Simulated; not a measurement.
**Run report: AlCu₃ (charge +0.25), single-point calculation**

AlCu₃ (Fm-3m, 4 atoms in the cell, total charge +0.25), computed with DFT r2SCAN, scalar-relativistic, plane waves, PAW, no spin polarisation.

The structure derives from a Materials Project entry.

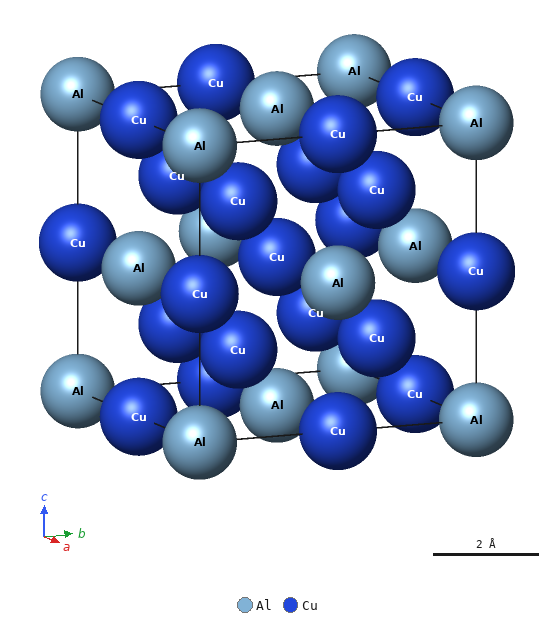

Fig. 1: The structure as given in the input (spheres-only view of the cell 4 times as large as that of the calculation, set on its symmetry axes, seen slightly off an axis).

## Input
```yaml
crystal:
  lattice:
    - [0.0, 2.888010988, 2.888010988]
    - [2.888010988, 0.0, 2.888010988]
    - [2.888010988, 2.888010988, 0.0]
  atoms:
    - { symbol: Al, position: [0.0, 0.0, 0.0] }
    - { symbol: Cu, position: [0.5, 0.5, 0.5] }
    - { symbol: Cu, position: [0.25, 0.25, 0.25] }
    - { symbol: Cu, position: [0.75, 0.75, 0.75] }
total_charge: 0.25
basis:
  ecutwfc: 500
  fft_grid_basis: typed
kpoints:
  mp_grid: { grid: [10, 10, 10] }
hamiltonian:
  xc: r2scan
  pseudopotentials: { kind: paw }
scf:
  occupations: { method: gaussian, width: 0.05 }
output:
  forces: true
  stress: true
  eigenvalues: true
  bader: true
  write_density: true
  volumetric_format: npy
```

Hardware: 2 threads of Intel Xeon (Granite Rapids), 32 GiB of memory available, shared host.

Run as:
```bash
dft run input.yaml --threads 2 --pin off --max-ram 4096MiB --backend cpu --events-out ev --progress --plain --runs-dir out
```

## Output
```
Engine: dft, x86_64-unknown-linux-gnu
Pseudopotentials: kind: paw
Pseudopotential: Al, paw, valence charge 3, recommended cutoff 500 eV (meta_gga), Al.paw
Pseudopotential: Cu, paw, valence charge 19, recommended cutoff 500 eV (meta_gga), Cu.paw
Functional definition: r2SCAN
  parameter k0 = 0.174
  parameter k1 = 0.065
  parameter a1 = 4.9479
  exchange = r2scan_x(k0 = k0, k1 = k1, a1 = a1)
  correlation = r2scan_c
Crystal: 4 atoms, lattice volume = 48.176 Å³
Basis set: ecut = 500 eV, 1243 PW (Γ), exchange–correlation on 120×120×120 points (64 copies of the dense FFT grid, shifted against one another)
Bands: 36, of which v1, the nominal top of the filled ones, is band 30 counted from 1 (29 counted from 0)
Symmetry: 48 space group operations
Space group: Fm-3m (ITA 225), of the structure as read, at distance tolerance 3.6e-5 Å
k-points: 47 of 1000
Non-local potential: Al, projectors of the file, l = 0: 2, l = 1: 2, l = 2: 1
Non-local potential: Cu, projectors of the file, l = 0: 3, l = 1: 2, l = 2: 3, l = 3: 1
PAW form: soft (Blöchl's): semilocal exchange-correlation on the pseudo side does not see the compensation charge
PAW frozen core: Al, regenerated for the run's functional (the file was generated under x = pbe(κ = 0.804, μ = 0.2195149727645171), c = pbe(β = 0.06672455060314922))
PAW frozen core: Cu, regenerated for the run's functional (the file was generated under x = pbe(κ = 0.804, μ = 0.2195149727645171), c = pbe(β = 0.06672455060314922))
PAW one-centre angular grid: Al, 302 points (default); XC on 160 Gauss nodes
PAW one-centre angular grid: Cu, 590 points (default); XC on 160 Gauss nodes
Initial density: superposition of atomic densities (neutral atoms scaled as one to the charged cell's electrons: chi_scale 0, normalization atom), corrected by the library's trained network
Initial wavefunctions: pseudopotential atomic-orbital guess
Functional: x = r2scan, c = r2scan; τ floored in thin density (d = 2e-4 eV/Å³)
SCF iter   1: F=—  HF=-20439.468175 eV  |F-HF|=—  |Δ(HF+E_count)|=         —  Δρ=1.12e-1  dr2=3.75e0  dr2_τ=1.10e-2  ethr=1.77e-3  ⟨swp⟩=5.2  Hψ=5796  notcnv=0  defer=6
preconditioner: auto → none  [insulator: Δε(μ)=0.054 eV  Ē_g=10.095 eV  σ=0.050 eV  W_gap=0.55  n_scr=14 (ndim 8)  ℏωp=32.0 eV  f_vac=0.000  D(μ)=1.22/eV (n_scr^D=8)  ε∞_Penn≈11.0]
SCF iter   2: F=—  HF=-20440.151520 eV  |F-HF|=—  |Δ(HF+E_count)|=   6.83e-1  Δρ=1.50e-1  dr2=6.69e0  dr2_τ=3.68e-2  ethr=1.77e-3  ⟨swp⟩=3.0  Hψ=3955  notcnv=0  defer=69
SCF iter   3: F=—  HF=-20438.742022 eV  |F-HF|=—  |Δ(HF+E_count)|=    1.41e0  Δρ=3.29e-2  dr2=3.05e-1  dr2_τ=6.97e-3  ethr=1.77e-3  ⟨swp⟩=2.3  Hψ=3087  notcnv=0  defer=74
SCF iter   4: F=—  HF=-20438.677411 eV  |F-HF|=—  |Δ(HF+E_count)|=   6.46e-2  Δρ=2.24e-2  dr2=1.77e-1  dr2_τ=5.57e-4  ethr=5.11e-4  ⟨swp⟩=2.2  Hψ=3031  notcnv=0  defer=75
SCF iter   5: F=—  HF=-20438.657855 eV  |F-HF|=—  |Δ(HF+E_count)|=   1.96e-2  Δρ=1.03e-2  dr2=3.68e-2  dr2_τ=1.44e-4  ethr=2.96e-4  ⟨swp⟩=2.0  Hψ=2371  notcnv=0  defer=28
automatic band count: iteration 5 solves 35 bands in place of 36: the levels show a gap, and the empty bands left out lie too high to hold charge; the band table lists the bands solved (type scf.n_extra_bands for more)
SCF iter   6: F=—  HF=-20438.654036 eV  |F-HF|=—  |Δ(HF+E_count)|=   3.82e-3  Δρ=1.88e-3  dr2=1.09e-3  dr2_τ=3.05e-6  ethr=6.17e-5  ⟨swp⟩=2.1  Hψ=2284  notcnv=0  defer=38
SCF iter   7: F=—  HF=-20438.654902 eV  |F-HF|=—  |Δ(HF+E_count)|=   8.66e-4  Δρ=5.57e-4  dr2=1.51e-4  dr2_τ=1.36e-6  ethr=1.83e-6  ⟨swp⟩=2.0  Hψ=2974  notcnv=0  defer=38
SCF iter   8: F=—  HF=-20438.654873 eV  |F-HF|=—  |Δ(HF+E_count)|=   2.91e-5  Δρ=2.15e-5  dr2=2.73e-7  dr2_τ=8.33e-9  ethr=2.52e-7  ⟨swp⟩=2.0  Hψ=2335  notcnv=0  defer=38
SCF iter   9: F=—  HF=-20438.654868 eV  |F-HF|=—  |Δ(HF+E_count)|=   4.77e-6  Δρ=1.95e-5  dr2=1.24e-7  dr2_τ=6.46e-10  ethr=1.67e-10  ⟨swp⟩=6.9  Hψ=6929  notcnv=0
SCF iter  10: F=-20438.654868 eV  HF=-20438.654868 eV  |F-HF|=1.19e-8  |Δ(HF+E_count)|=   1.42e-8  Δρ=6.27e-6  dr2=1.32e-8  dr2_τ=1.26e-10  ethr=1.67e-10  ⟨swp⟩=3.9  Hψ=4879  notcnv=0
SCF 1 converged in 10 iterations: F = -20438.654868 eV  dr2 = 1.32e-8
  greatest PAW one-centre occupation: 1.000 electrons in one spin orbital (limit 2), on the Cu atom at site 1 (counted from 0), in its partial waves of l = 0
```

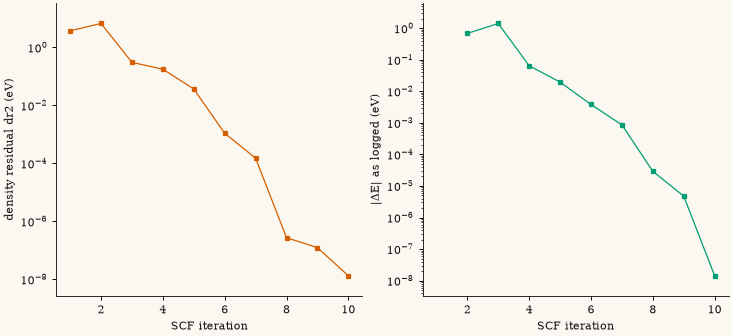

Fig. 2: Convergence of the self-consistent field: density residual dr2 and size of the energy change against the SCF iteration. The residual falls almost steadily, with no more than small rises.

```
SCF converged after 10 iterations
Free energy (F): -20438.654868 eV
Harris-Foulkes:  -20438.654868 eV  (|F-HF|=1.19e-8)
Internal energy: -20438.653182 eV  (E = F + TS)
E sigma→0 (E₀):  -20438.654025 eV
Entropy (-TS):   -0.001687 eV (-0.422 meV/atom)
Fermi energy:    15.080038 eV
--- Per-component energies (eV) ---
  E_band       = -1238.372909
  E_kinetic    = 920.797496
  E_local      = -13914.675273  (includes V_loc(G=0)·N_el)
  E_nonlocal   = 1188.115370
  E_hartree    = 6205.535463
  E_xc         = -287.654198
  E_vxc        = -405.225789  (∫ρ·V_xc dr)
  E_paw        = -5502.045833  (= ΣΔE_a)
  E_vpaw       = -1467.011890  (= ΣTr[D̂ρ^β])
  E_aug_tail   = 0.000427  (compensation charges beyond the density's cutoff)
  E_vtau       = 28.564050  (kinetic-family band-sum trace: ∫τ·v_τ [+ j·A + Jᵃ·Aᵃ] dr)
  E_ewald      = -9047.763201
  E_core_change = -0.963432  (= ΣΔE_core)
  E_smearing   = -0.001687  (= −TS)
  E_closure    = -0.000000  (closes the sum)
  E_deformation_potential = 5.464069  (in the stress; not in F)
  Σ components = -20438.654868   (vs F -20438.654868, Δ=0.00e0)
--- Forces (eV/Å), atoms counted from 1 ---
  atom   1  Al    -0.00000000     0.00000000    -0.00000000
  atom   2  Cu     0.00000000    -0.00000000    -0.00000000
  atom   3  Cu    -0.00000000    -0.00000000     0.00000000
  atom   4  Cu     0.00000000     0.00000000     0.00000000
  max |Σ_I F_I| component: 4.63e-18 eV/Å
--- Stress (GPa, compression-positive) ---
        2.500668      -0.000000       0.000000
       -0.000000       2.500668      -0.000000
       -0.000000      -0.000000       2.500668
  P = ⅓ Tr σ = 2.5007 GPa (25.007 kbar)
--- Band table (eV; the first three rows and the last of 47) ---
  k-point 0: bands = ["-101.8729", "-101.8705", "-101.5452", "-57.6908", "-57.6908", "-57.6908", "-57.6820", "-57.6820", "-57.6820", "-57.3596", "-57.3596", "-57.3596", "4.1863", "10.3618", "10.3618", "10.4623", "10.4623", "10.4623", "11.3516", "11.3516", "11.3516", "12.3696", "12.3696", "12.3696", "12.5367", "12.5367", "12.6576", "12.6576", "19.1802", "19.1802", "19.1802", "19.6260", "19.6260", "19.6260", "21.1873"]
  k-point 1: bands = ["-101.8728", "-101.8705", "-101.5452", "-57.6910", "-57.6906", "-57.6906", "-57.6822", "-57.6822", "-57.6817", "-57.3597", "-57.3595", "-57.3595", "4.3320", "10.3270", "10.3270", "10.4067", "10.5595", "10.5595", "11.3387", "11.3387", "11.3553", "12.2637", "12.2854", "12.2854", "12.5849", "12.5849", "12.6481", "12.6481", "17.4135", "18.6560", "18.6560", "20.0513", "20.2382", "20.2382", "21.7518"]
  k-point 2: bands = ["-101.8726", "-101.8707", "-101.5453", "-57.6911", "-57.6902", "-57.6902", "-57.6828", "-57.6828", "-57.6815", "-57.3600", "-57.3593", "-57.3593", "4.7643", "10.2287", "10.3270", "10.3270", "10.7302", "10.7302", "11.2769", "11.3077", "11.3077", "12.0367", "12.1230", "12.1230", "12.6029", "12.6029", "12.6644", "12.6644", "15.5198", "18.1720", "18.1720", "19.8139", "20.2535", "20.2535", "21.7593"]
  k-point 46: bands = ["-101.8717", "-101.8714", "-101.5454", "-57.6966", "-57.6925", "-57.6901", "-57.6846", "-57.6782", "-57.6779", "-57.3607", "-57.3594", "-57.3579", "8.4050", "9.0366", "9.5746", "9.9077", "11.1286", "11.1713", "11.2084", "11.4155", "11.4299", "11.5484", "11.9525", "12.1068", "12.5605", "12.6609", "12.7894", "12.8109", "12.9442", "13.1598", "13.2011", "20.0268", "20.2487", "22.4289", "22.5174"]
--- Bader charges: 4 sites ---
  site symbol  charge [e]  shift [e]
     0     Al      1.6859     0.0013
     1     Cu     -0.0966     0.0003
     2     Cu     -0.6696     0.0008
     3     Cu     -0.6697     0.0008
  estimated error of the sums over rays = 9.1e-4 e
```

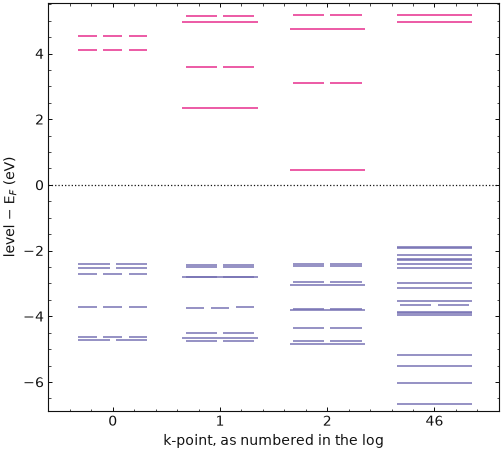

Fig. 3: Kohn–Sham levels near the Fermi level (dotted) at the few k-points that the log prints; levels within 0.02 eV of each other stand side by side. The system is metallic on the full mesh.

## Key numbers

```csv
quantity,value
outcome,converged
space group (tolerance 0.01 Å),Fm-3m (225)
electrons treated,59.750
free energy,−20438.6549 eV
Fermi energy,15.080 eV
gap on the k-point mesh,none (metallic)
pressure,2.50 GPa
largest force (length of the vector),under 0.001 eV/Å
wall time,19 s (CPU time 38 s)
peak memory,0.53 GiB
```
